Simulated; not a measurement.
## GaP (F-43m): heat capacity C_V against temperature, fitted and tested on a withheld row

System: GaP (F-43m), 1 Ga and 1 P in the cell. Cell as run: a = 3.894, b = 3.894, c = 3.894 Å, angles 60.0, 60.0, 60.0°, 2 atoms. From the study “GaP (F-43m): phonons and vibrational spectra”.

Method: DFT PBE, scalar-relativistic, plane waves, PAW; PAW set soft_1. Settings shared by all rows: cutoff 420 eV, 12×12×12 k-mesh, 4×4×4 q-mesh, fixed occupations, PAW set soft 1. The program's warnings: phonon interpolation lacks quadrupole term. Without the field, the optical modes at Γ form one degenerate level at 345 cm⁻¹. With the macroscopic field of the longitudinal modes the top of the zone-centre spectrum lies at 379 cm⁻¹, against 345 cm⁻¹ without it. These are harmonic frequencies at zero temperature: anharmonic shifts, linewidths and thermal expansion are left out.

Harmonic thermodynamic functions per atom, from the density of states. Interpolated from a 4×4×4 q mesh.

The table, with one value held back:

| temperature (K) | heat capacity C_V (J/mol-atom/K) |
| --- | --- |
| 0 | 0.00 |
| 50 | 4.97 |
| 100 | 11.43 |
| 200 | 19.11 |
| 300 | 21.98 |
| 400 | 23.19 |
| 500 | 23.79 |
| 600 | 24.13 |
| 700 | ? |
| 800 | 24.48 |
| 900 | 24.58 |
| 1000 | 24.64 |

Q: Fit the rows given and predict the heat capacity C_V at temperature = 700 K.

**Law.** At high temperature the harmonic heat capacity approaches 3R as C_V = 3R (1 − Θ²/20T² + b/T⁴), a parabola in 1/T², with Θ the second-moment Debye temperature. Only rows above 0.85 × 3R are used. In symbols, C_V = c0 + c1 w + c2 w², w = 10⁴/T², with heat capacity C_V in J/mol-atom/K.

**Fit.** Least squares on 7 rows gives c0 = 24.9384, c1 = -29.8078 and c2 = 28.6758.

| temperature (K) | w | computed | fit | computed − fit |
| --- | --- | --- | --- | --- |
| 300 | 0.11111 | 21.98 | 21.980 | 0.000 |
| 400 | 0.0625 | 23.19 | 23.187 | 0.003 |
| 500 | 0.04 | 23.79 | 23.792 | -0.002 |
| 600 | 0.027778 | 24.13 | 24.133 | -0.003 |
| 800 | 0.015625 | 24.48 | 24.480 | 0.000 |
| 900 | 0.012346 | 24.58 | 24.575 | 0.005 |
| 1000 | 0.01 | 24.64 | 24.643 | -0.003 |

The intercept, 24.94, stands against 3R = 24.94 J/(mol K). From the linear term, Θ = √(−20 × 10⁴ c1 / c0) = 489 K.

**Prediction.** At temperature = 700 K, w = 0.020408, so the law predicts 24.342 J/mol-atom/K. The computed value is 24.34 J/mol-atom/K, within one unit of its last digit of the prediction. The row lies between fitted rows, so this is an interpolation. The miss is of the size of the rounding of the printed values.

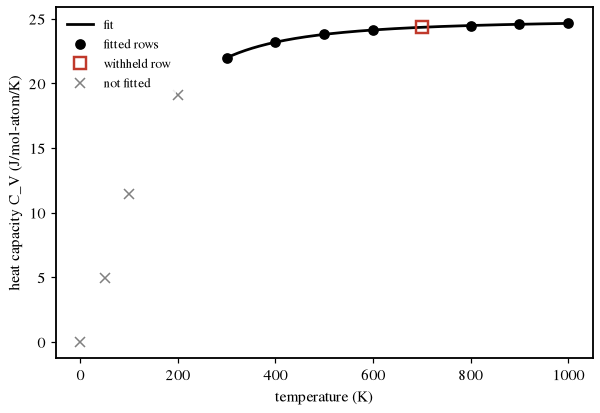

The rows, the fitted law and the withheld row.

The run (DFPT phonons, PBE, GaP, 2 atoms, k-mesh 12×12×12, cutoff 420 eV, q-mesh 4×4×4) took 2 min on 4 threads of Intel Xeon Platinum 8488C (Sapphire Rapids), shared host.

[Hosts, paths, dates, database ids (printed as entryN), source tags and the programs' standing remarks are cut or masked in the printed files.]
